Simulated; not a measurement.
# The substitutional impurity W_Al in AlN (P6_3mc) at charge +2

One charge state (+2) of a substitutional impurity in AlN (P6_3mc), run in a cell of 72 host atoms with 1 Al taken out and 1 W put in.

Method: plane-wave PAW DFT, r2SCAN; relaxation and single points of a defect supercell at fixed charge in a uniform background.

## (1) The structure

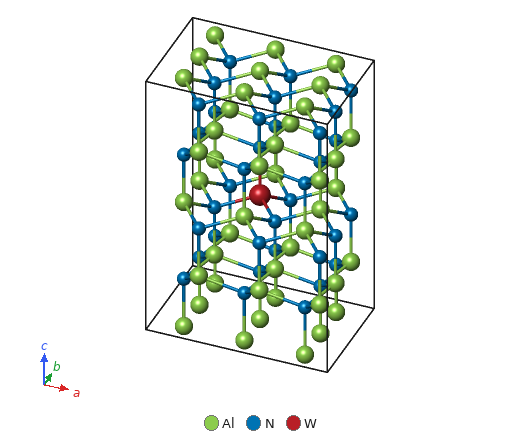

The starting structure, seen slightly off an axis (aluminium green, nitrogen blue, tungsten red). Some periodic images of atoms are drawn too.

The cell holds 72 atoms: 35 Al, 36 N and 1 W. Its edges and angles: a = 9.320 Å, b = 9.320 Å, c = 9.956 Å, α = 90.0°, β = 90.0°, γ = 120.0°. It derives from AlN (space group P6_3mc). Nearest the centre at fractional (0.444, 0.556, 0.500): W34 at 0.00 Å, N11 at 1.89 Å, N43 at 1.89 Å, N35 at 1.89 Å, N40 at 1.90 Å, Al9 at 3.07 Å, Al13 at 3.07 Å, Al41 at 3.07 Å. The cell carries charge +2.

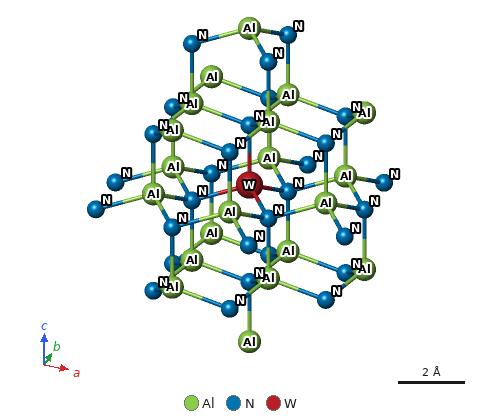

The atoms within 5 Å of the centre.

Coordinates:

```xyz
72
Lattice="9.3196 0.0000 0.0000 -4.6598 8.0710 0.0000 0.0000 0.0000 9.9565" Properties=species:S:1:pos:R:3 pbc="T T T"
Al    1.5533    0.8968    2.4852
Al    0.0000    1.7936    4.9743
N     1.5533    0.8968    4.3848
N     0.0000    1.7936    1.8957
Al    1.5533    0.8968    7.4634
Al    0.0000    1.7936    9.9525
N     1.5533    0.8968    9.3631
N     0.0000    1.7936    6.8739
Al    0.0000    3.5871    2.4852
Al   -1.5533    4.4839    4.9743
N     0.0000    3.5871    4.3848
N    -1.5533    4.4839    1.8957
Al    0.0000    3.5871    7.4634
Al   -1.5533    4.4839    9.9525
N     0.0000    3.5871    9.3631
N    -1.5533    4.4839    6.8739
Al   -1.5533    6.2774    2.4852
Al   -3.1065    7.1742    4.9743
N    -1.5533    6.2774    4.3848
N    -3.1065    7.1742    1.8957
Al   -1.5533    6.2774    7.4634
Al   -3.1065    7.1742    9.9525
N    -1.5533    6.2774    9.3631
N    -3.1065    7.1742    6.8739
Al    4.6598    0.8968    2.4852
Al    3.1065    1.7936    4.9743
N     4.6598    0.8968    4.3848
N     3.1065    1.7936    1.8957
Al    4.6598    0.8968    7.4634
Al    3.1065    1.7936    9.9525
N     4.6598    0.8968    9.3631
N     3.1065    1.7936    6.8739
Al    3.1065    3.5871    2.4852
W     1.5533    4.4839    4.9743
N     3.1065    3.5871    4.3848
N     1.5533    4.4839    1.8957
Al    3.1065    3.5871    7.4634
Al    1.5533    4.4839    9.9525
N     3.1065    3.5871    9.3631
N     1.5533    4.4839    6.8739
Al    1.5533    6.2774    2.4852
Al    0.0000    7.1742    4.9743
N     1.5533    6.2774    4.3848
N     0.0000    7.1742    1.8957
Al    1.5533    6.2774    7.4634
Al    0.0000    7.1742    9.9525
N     1.5533    6.2774    9.3631
N     0.0000    7.1742    6.8739
Al    7.7663    0.8968    2.4852
Al    6.2130    1.7936    4.9743
N     7.7663    0.8968    4.3848
N     6.2130    1.7936    1.8957
Al    7.7663    0.8968    7.4634
Al    6.2130    1.7936    9.9525
N     7.7663    0.8968    9.3631
N     6.2130    1.7936    6.8739
Al    6.2130    3.5871    2.4852
Al    4.6598    4.4839    4.9743
N     6.2130    3.5871    4.3848
N     4.6598    4.4839    1.8957
Al    6.2130    3.5871    7.4634
Al    4.6598    4.4839    9.9525
N     6.2130    3.5871    9.3631
N     4.6598    4.4839    6.8739
Al    4.6598    6.2774    2.4852
Al    3.1065    7.1742    4.9743
N     4.6598    6.2774    4.3848
N     3.1065    7.1742    1.8957
Al    4.6598    6.2774    7.4634
Al    3.1065    7.1742    9.9525
N     4.6598    6.2774    9.3631
N     3.1065    7.1742    6.8739
```

Known beforehand: the electronic dielectric constant, (4.49, 4.49, 4.72), and the static one, (8.15, 8.15, 9.65), computed on the host (DFPT, PBEsol, on the r2SCAN cell), and a cell off the functional's own equilibrium shifts the ionic part.

The cell's shortest repeat is 9.3 Å.

The run is spin-polarised, with the moment locked to 1 μB.

## (2) Geometry, r2SCAN

Each atom starts 0.05 Å or so off its site in a random direction: a symmetric start keeps its symmetry, and would miss off-centre moves and Jahn–Teller distortions. Forces are taken at one point at (¼, ¼, ¼). The cell holds 2 electrons fewer than the neutral one, with a uniform background that keeps it neutral on the whole. The electron count is odd, so at least one spin is unpaired; this run locks the moment at 1 μB.

The input, qp2_M1.relax/input.yaml:

```yaml
crystal:
  lattice:
    - [9.31956554, 9.0e-08, 0.0]
    - [-4.65978284, 8.07098046, 0.0]
    - [0.0, 0.0, 9.95647772]
  atoms:
    - { symbol: Al, position: [0.22222222, 0.11111111, 0.24960167] }
    - { symbol: Al, position: [0.11111111, 0.22222222, 0.49960167] }
    - { symbol: "N", position: [0.22222222, 0.11111111, 0.44039833] }
    - { symbol: "N", position: [0.11111111, 0.22222222, 0.19039833] }
    - { symbol: Al, position: [0.22222222, 0.11111111, 0.74960167] }
    - { symbol: Al, position: [0.11111111, 0.22222222, 0.99960167] }
    - { symbol: "N", position: [0.22222222, 0.11111111, 0.94039833] }
    - { symbol: "N", position: [0.11111111, 0.22222222, 0.69039833] }
    - { symbol: Al, position: [0.22222222, 0.44444444, 0.24960167] }
    - { symbol: Al, position: [0.11111111, 0.55555556, 0.49960167] }
    - { symbol: "N", position: [0.22222222, 0.44444444, 0.44039833] }
    - { symbol: "N", position: [0.11111111, 0.55555556, 0.19039833] }
    - { symbol: Al, position: [0.22222222, 0.44444444, 0.74960167] }
    - { symbol: Al, position: [0.11111111, 0.55555556, 0.99960167] }
    - { symbol: "N", position: [0.22222222, 0.44444444, 0.94039833] }
    - { symbol: "N", position: [0.11111111, 0.55555556, 0.69039833] }
    - { symbol: Al, position: [0.22222222, 0.77777778, 0.24960167] }
    - { symbol: Al, position: [0.11111111, 0.88888889, 0.49960167] }
    - { symbol: "N", position: [0.22222222, 0.77777778, 0.44039833] }
    - { symbol: "N", position: [0.11111111, 0.88888889, 0.19039833] }
    - { symbol: Al, position: [0.22222222, 0.77777778, 0.74960167] }
    - { symbol: Al, position: [0.11111111, 0.88888889, 0.99960167] }
    - { symbol: "N", position: [0.22222222, 0.77777778, 0.94039833] }
    - { symbol: "N", position: [0.11111111, 0.88888889, 0.69039833] }
    - { symbol: Al, position: [0.55555556, 0.11111111, 0.24960167] }
    - { symbol: Al, position: [0.44444444, 0.22222222, 0.49960167] }
    - { symbol: "N", position: [0.55555556, 0.11111111, 0.44039833] }
    - { symbol: "N", position: [0.44444444, 0.22222222, 0.19039833] }
    - { symbol: Al, position: [0.55555556, 0.11111111, 0.74960167] }
    - { symbol: Al, position: [0.44444444, 0.22222222, 0.99960167] }
    - { symbol: "N", position: [0.55555556, 0.11111111, 0.94039833] }
    - { symbol: "N", position: [0.44444444, 0.22222222, 0.69039833] }
    - { symbol: Al, position: [0.55555556, 0.44444444, 0.24960167] }
    - { symbol: W, position: [0.44444444, 0.55555556, 0.49960167], spin: 1.0 }
    - { symbol: "N", position: [0.55555556, 0.44444444, 0.44039833] }
    - { symbol: "N", position: [0.44444444, 0.55555556, 0.19039833] }
    - { symbol: Al, position: [0.55555556, 0.44444444, 0.74960167] }
    - { symbol: Al, position: [0.44444444, 0.55555556, 0.99960167] }
    - { symbol: "N", position: [0.55555556, 0.44444444, 0.94039833] }
    - { symbol: "N", position: [0.44444444, 0.55555556, 0.69039833] }
    - { symbol: Al, position: [0.55555556, 0.77777778, 0.24960167] }
    - { symbol: Al, position: [0.44444444, 0.88888889, 0.49960167] }
    - { symbol: "N", position: [0.55555556, 0.77777778, 0.44039833] }
    - { symbol: "N", position: [0.44444444, 0.88888889, 0.19039833] }
    - { symbol: Al, position: [0.55555556, 0.77777778, 0.74960167] }
    - { symbol: Al, position: [0.44444444, 0.88888889, 0.99960167] }
    - { symbol: "N", position: [0.55555556, 0.77777778, 0.94039833] }
    - { symbol: "N", position: [0.44444444, 0.88888889, 0.69039833] }
    - { symbol: Al, position: [0.88888889, 0.11111111, 0.24960167] }
    - { symbol: Al, position: [0.77777778, 0.22222222, 0.49960167] }
    - { symbol: "N", position: [0.88888889, 0.11111111, 0.44039833] }
    - { symbol: "N", position: [0.77777778, 0.22222222, 0.19039833] }
    - { symbol: Al, position: [0.88888889, 0.11111111, 0.74960167] }
    - { symbol: Al, position: [0.77777778, 0.22222222, 0.99960167] }
    - { symbol: "N", position: [0.88888889, 0.11111111, 0.94039833] }
    - { symbol: "N", position: [0.77777778, 0.22222222, 0.69039833] }
    - { symbol: Al, position: [0.88888889, 0.44444444, 0.24960167] }
    - { symbol: Al, position: [0.77777778, 0.55555556, 0.49960167] }
    - { symbol: "N", position: [0.88888889, 0.44444444, 0.44039833] }
    - { symbol: "N", position: [0.77777778, 0.55555556, 0.19039833] }
    - { symbol: Al, position: [0.88888889, 0.44444444, 0.74960167] }
    - { symbol: Al, position: [0.77777778, 0.55555556, 0.99960167] }
    - { symbol: "N", position: [0.88888889, 0.44444444, 0.94039833] }
    - { symbol: "N", position: [0.77777778, 0.55555556, 0.69039833] }
    - { symbol: Al, position: [0.88888889, 0.77777778, 0.24960167] }
    - { symbol: Al, position: [0.77777778, 0.88888889, 0.49960167] }
    - { symbol: "N", position: [0.88888889, 0.77777778, 0.44039833] }
    - { symbol: "N", position: [0.77777778, 0.88888889, 0.19039833] }
    - { symbol: Al, position: [0.88888889, 0.77777778, 0.74960167] }
    - { symbol: Al, position: [0.77777778, 0.88888889, 0.99960167] }
    - { symbol: "N", position: [0.88888889, 0.77777778, 0.94039833] }
    - { symbol: "N", position: [0.77777778, 0.88888889, 0.69039833] }
  host:
    repeats: [3, 3, 2]
    atoms:
      - { symbol: Al, position: [0.66666667, 0.33333333, 0.49920333] }
      - { symbol: Al, position: [0.33333333, 0.66666667, 0.99920333] }
      - { symbol: "N", position: [0.66666667, 0.33333333, 0.88079667] }
      - { symbol: "N", position: [0.33333333, 0.66666667, 0.38079667] }
total_charge: 2
basis:
  ecutwfc: 500
  xc_grid: 2
hamiltonian:
  xc: r2scan
  pseudopotentials: { kind: paw, paw: { folder: soft_1 } }
kpoints:
  mp_grid: { grid: [1, 1, 1], shift: [0.25, 0.25, 0.25] }
magnetization:
  spin_polarized: true
  initial_magnetization: 1
  spin_locking: { lock_magnetization: hard }
scf:
  occupations: { method: fixed }
  max_iter: 60
output:
  forces: true
  charged_corrections:
    epsilon: [4.49, 4.49, 4.72]
    static_epsilon: [8.15, 8.15, 9.65]
    defect_position: [0.444444, 0.555556, 0.499602]
relax:
  f_tol: 0.02
  max_steps: 80
  random_displacement: { amplitude: 0.05, seed: 3313 }
checkpoint:
  write: "../qp2_M1.relax.run"
  compress: false
  write_wavefunctions: true
  write_every: 100000
```

Launch:

```
dft run input.yaml --threads 8 --pin off --max-ram 15073MiB --backend cpu --events-out ev --progress --plain --runs-dir out
```

Numbers of over 12 decimals in the logs are rounded to 6 here.

The log of the run:

```text
[... repeated set-up lines and file paths are left out, and long positions are rounded to six places ...]
Warning: This run holds its total moment fixed (magnetization.spin_locking.lock_magnetization: hard) and mixes its density by anderson or broyden (scf.mixing.algorithm, typed or taken by auto). [...]
Engine: dft, aarch64-unknown-linux-gnu
Pseudopotentials: kind: paw
Pseudopotential: Al, paw, valence charge 3, recommended cutoff 500 eV (meta_gga), soft_1/Al.paw
Pseudopotential: N, paw, valence charge 5, recommended cutoff 500 eV (meta_gga), soft_1/N.paw
Pseudopotential: W, paw, valence charge 14, recommended cutoff 500 eV (meta_gga), soft_1/W.paw
Functional definition: r2SCAN
  parameter k0 = 0.174
  parameter k1 = 0.065
  parameter a1 = 4.9479
  exchange = r2scan_x(k0 = k0, k1 = k1, a1 = a1)
  correlation = r2scan_c
Crystal: 72 atoms, lattice volume = 748.907 Å³
Basis set: ecut = 500 eV, 18913 PW (Γ), exchange–correlation on 144×144×150 points (8 copies of the dense FFT grid, shifted against one another)
Bands: 221, of which v1, the nominal top of the filled ones, is band 149 counted from 1 (148 counted from 0)
Symmetry: 1 space group operations
k-points: 1
Non-local potential: Al, projectors of the file, l = 0: 2, l = 1: 2, l = 2: 1
Non-local potential: N, projectors of the file, l = 0: 2, l = 1: 2, l = 2: 1
Non-local potential: W, projectors of the file, l = 0: 3, l = 1: 2, l = 2: 2, l = 3: 1
PAW form: soft (Blöchl's): semilocal exchange-correlation on the pseudo side does not see the compensation charge
PAW frozen core: Al, regenerated for the run's functional (the file was generated under x = pbe(κ = 0.804, μ = 0.219515), c = pbe(β = 0.066725))
PAW frozen core: N, regenerated for the run's functional (the file was generated under x = pbe(κ = 0.804, μ = 0.219515), c = pbe(β = 0.066725))
PAW frozen core: W, regenerated for the run's functional (the file was generated under x = pbe(κ = 0.804, μ = 0.219515), c = pbe(β = 0.066725))
PAW one-centre angular grid: Al, 302 points (default); XC on 160 Gauss nodes
PAW one-centre angular grid: N, 302 points (default); XC on 160 Gauss nodes
PAW one-centre angular grid: W, 590 points (default); XC on 160 Gauss nodes
Initial density: superposition of atomic densities (chi_scale 0.1, normalization cell, long waves kept (reshape's long-wave potential 0.05 eV rms))
Starting moments: Σ|m| = 1 μB on 1 of 72 sites
Initial wavefunctions: pseudopotential atomic-orbital guess
Functional: x = r2scan, c = r2scan; τ floored in thin density (d = 2e-4 eV/Å³)
SCF iter   1: F=—  HF=-43339.218766 eV  |F-HF|=—  |Δ(HF+E_count)|=         —  Δρ=7.23e-2 (↑7.23e-2 ↓7.18e-2)  dr2=1.93e2  dr2_τ=5.25e0  dr2_m=2.43e-1  M=1.000 μB ∫|m|=1.079 μB  β_m=1.20  ethr=3.10e-3  ⟨swp⟩=5.0  Hψ=1439  notcnv=0  defer=135
preconditioner: auto → Resta (q_TF=auto, 2.339 Å⁻¹)  ε∞=3.3  [insulator: Δε(μ)=0.052 eV  Ē_g=15.128 eV  n_scr=162 (ndim 8)  ℏωp=23.1 eV  f_vac=0.000  ε∞_Penn≈3.3]
spin=Collinear: Resta preconditioning applied to the charge; magnetization (m = ρ↑ − ρ↓) channel mixes plain (no charge-response kernel on spin).
SCF iter   2: F=—  HF=-43299.782055 eV  |F-HF|=—  |Δ(HF+E_count)|=    3.94e1  Δρ=3.63e-2 (↑3.63e-2 ↓3.62e-2)  dr2=5.00e1  dr2_τ=4.77e-1  dr2_m=3.70e-3  M=1.000 μB ∫|m|=1.104 μB  β_m=1.20  ethr=3.10e-3  ⟨swp⟩=3.0  Hψ=766  notcnv=0  defer=139  κ⁻¹=1.0e0(r=1)
SCF iter   3: F=—  HF=-43294.428754 eV  |F-HF|=—  |Δ(HF+E_count)|=    5.35e0  Δρ=1.82e-2 (↑1.81e-2 ↓1.82e-2)  dr2=6.46e0  dr2_τ=6.45e-2  dr2_m=2.80e-3  M=1.000 μB ∫|m|=1.122 μB  β_m=1.20  ethr=3.10e-3  ⟨swp⟩=2.0  Hψ=755  notcnv=0  defer=136  κ⁻¹=5.9e-2(r=2)
SCF iter   4: F=—  HF=-43295.006869 eV  |F-HF|=—  |Δ(HF+E_count)|=   5.78e-1  Δρ=1.21e-2 (↑1.21e-2 ↓1.20e-2)  dr2=2.29e0  dr2_τ=3.24e-2  dr2_m=4.57e-4  M=1.000 μB ∫|m|=1.124 μB  β_m=1.20  ethr=2.18e-3  ⟨swp⟩=2.0  Hψ=463  notcnv=0  defer=140  κ⁻¹=7.1e-3(r=3)
[...]
Magnetization: 1.0000 μB (149.0000 up, 148.0000 down)
Absolute magnetization: 1.1362 μB (∫|ρ↑−ρ↓|, with the PAW one-centre terms)
Spin contamination: 0.0048 ħ² per cell (⟨S²⟩ above its minimum at these occupations)
Per-site moments (μB) at R_I (Å): [(1.7804678080211525e-5, 0.775243), (3.517738833280418e-5, 0.768507), (-7.315547486719026e-5, 0.772419), [... 69 left out ...]
Free energy (F): -43298.260492 eV
Harris-Foulkes:  -43298.260492 eV  (|F-HF|=3.02e-9)
Internal energy: -43298.260492 eV  (E = F + TS)
E sigma→0 (E₀):  -43298.260492 eV
Fermi energy:    9.386888 (↑ 9.386888, ↓ 7.002813) eV
--- Per-component energies (eV) ---
  E_band       = 166.871913
  E_kinetic    = 6050.100488
  E_local      = -9166.752243  (includes V_loc(G=0)·N_el)
  E_nonlocal   = 1534.093106
  E_hartree    = 3500.051016
  E_xc         = -3662.102274
  E_vxc        = -4437.010374  (∫ρ·V_xc dr)
  E_paw        = -29910.202173  (= ΣΔE_a)
  E_vpaw       = -1050.372717  (= ΣTr[D̂ρ^β])
  E_aug_tail   = 0.000527  (compensation charges beyond the density's cutoff)
  E_vtau       = 236.711366  (kinetic-family band-sum trace: ∫τ·v_τ [+ j·A + Jᵃ·Aᵃ] dr)
  E_ewald      = -11639.692668
  E_core_change = -3.756270  (= ΣΔE_core)
  E_smearing   = -0.000000  (= −TS)
  E_closure    = -0.000000  (closes the sum)
  E_deformation_potential = 35.106128  (in the stress; not in F)
  Σ components = -43298.260492   (vs F -43298.260492, Δ=0.00e0)
--- Forces (eV/Å), atoms counted from 1 ---
  atom   1  Al    -0.00126996    -0.00031211    -0.00031793
  atom   2  Al    -0.00003086    -0.00282053     0.00033439
  [... 6 atoms left out ...]
  atom   9  Al     0.00242548    -0.00216475    -0.00055980
  [... 1 atom left out ...]
  atom  11  N     -0.00096593    -0.00060177     0.00275997
  [... 1 atom left out ...]
  atom  13  Al     0.00236570    -0.00029100    -0.00025550
  [... 20 atoms left out ...]
  atom  34  W     -0.00641858    -0.01065462    -0.01248869
  atom  35  N     -0.00132932     0.00827570     0.00081730
  [... 1 atom left out ...]
  atom  37  Al    -0.00304433     0.00068075     0.00035117
  [... 2 atoms left out ...]
  atom  40  N      0.00269829     0.00062222     0.00367611
  atom  41  Al     0.00225206    -0.00116923     0.00682821
  [... 1 atom left out ...]
  atom  43  N      0.00835100     0.01020486    -0.00515399
  [... 1 atom left out ...]
  atom  45  Al     0.00021946    -0.00535407    -0.00184137
  [... 27 atoms left out ...]
  max |Σ_I F_I| component: 8.05e-3 eV/Å
--- Charged-cell corrections in eV (Makov–Payne, q = +2.000 e, ε = [8.150, 8.150, 9.650]) ---
  F (periodic)     = -43298.260492  (uncorrected; the corrections below are reported, never added to it)
  E_corr1          = +1.051110  (monopole, q²α_M/2ε̄L, of the cell on which ε is isotropic)
  F Makov-Payne    = -43297.209382  (F + E_corr1; no measured alignment; for a localised charge, not one spread in a band: unchecked)
  no potential alignment in this run, which stands beside a crystal: run the host's input off dft write-host-input, and read the two finished runs by dft place-levels (neither reads a slab, a wire or a sheet, whose cell leaves a vacuum)
--- Band table (eV) ---
  k-point 0 ↑: bands = ["-68.4060", "-32.3146", "-32.1615", "-32.1402", [... 213 left out ...] "18.0696", "18.1006", "18.1547", "18.1980"]
  k-point 0 ↓: bands = ["-68.0011", "-32.1293", "-31.4090", "-31.3476", [... 213 left out ...] "18.0741", "18.1082", "18.1626", "18.2131"]
--- Relaxed structure (7 steps of the walk, 7 accepted, 0 SCFs on fresh bases) ---
  F+E_penalty+E_count = -43298.26049157 eV   max|allowed force component| = 1.259e-2 eV/Å
  atoms:
    - { symbol: Al, position: [0.221132, 0.110933, 0.248331] }
    - { symbol: Al, position: [0.105677, 0.216766, 0.500549] }
    [... 6 atoms left out ...]
    - { symbol: Al, position: [0.217174, 0.442868, 0.241103] }
    [... 1 atom left out ...]
    - { symbol: N, position: [0.216327, 0.445761, 0.436616] }
    [... 1 atom left out ...]
    - { symbol: Al, position: [0.217043, 0.441608, 0.752077] }
    [... 20 atoms left out ...]
    - { symbol: W, position: [0.446582, 0.554234, 0.489272] }
    - { symbol: N, position: [0.559118, 0.439845, 0.440607] }
    [... 1 atom left out ...]
    - { symbol: Al, position: [0.558778, 0.441322, 0.753133] }
    [... 2 atoms left out ...]
    - { symbol: N, position: [0.445558, 0.554945, 0.686662] }
    - { symbol: Al, position: [0.557044, 0.782824, 0.241083] }
    [... 1 atom left out ...]
    - { symbol: N, position: [0.553930, 0.783996, 0.437111] }
    [... 1 atom left out ...]
    - { symbol: Al, position: [0.558620, 0.783259, 0.752245] }
    [... 27 atoms left out ...]
[key lines of the parts left out:]
SCF converged after 2 iterations
```

Wall time 2.6 min (8 threads of Arm Neoverse V1, shared host); peak memory 2.8 GiB; 20 min of CPU time.

[end of part 1 of 2]

[Logs are printed without paths, hosts, clocks, repeated set-up lines and the standing remarks that a program may print on its own settings, such as how far it seeks lower states.]

[Hosts, paths, dates, database ids (printed as entryN), source tags and the programs' standing remarks are cut or masked in the printed files.]

[A defect's name tells the site on which it was built; relaxed atoms can leave that site.]

[For some hosts the program warned that the k-mesh of the response run may be too coarse for force constants and the static dielectric constant; such warnings are not shown here.]
